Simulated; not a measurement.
# Magnetic order in a calculation of FeCu₂GeS₄

FeCu₂GeS₄, tetragonal, space group I4̄ (No. 82). Collinear spins, PBEsol+U. Red arrows stand for moments up, blue ones for moments down; the arrows' direction in space is only a way to draw them. Other atoms are drawn small. Thin lines mark a cell that repeats in the calculation.

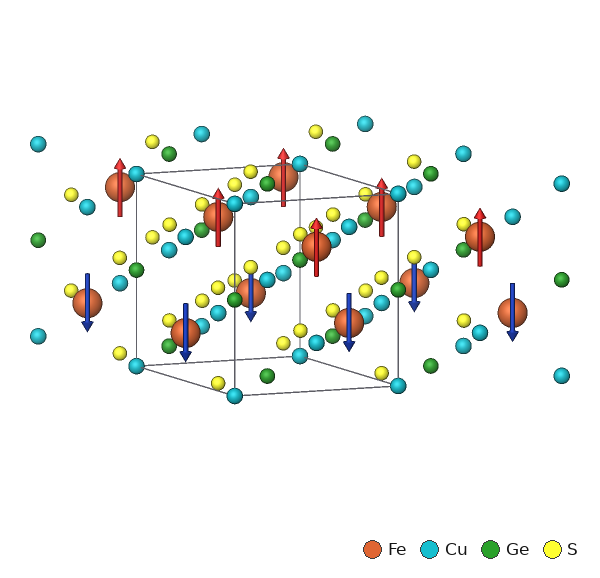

The Fe atoms carry 3.37 μB each, as the program attributes them to the atoms. Counted once each, as many moments point up as down, so the order is antiferromagnetic; the picture shows some atoms more than once. Seen from any one Fe atom, all four Fe at 5.31 Å are antiparallel; of the 8 Fe at 6.49 Å, 4 are parallel and 4 antiparallel. Whether this order is the lowest in energy takes runs of other orders to tell.

Measured cost: 5 min on 4 threads of Arm Neoverse V1, shared host (SCF, PBEsol+U, spin-polarised, FeCu2GeS4, 16 atoms, k-mesh 8×8×4, cutoff 420 eV).
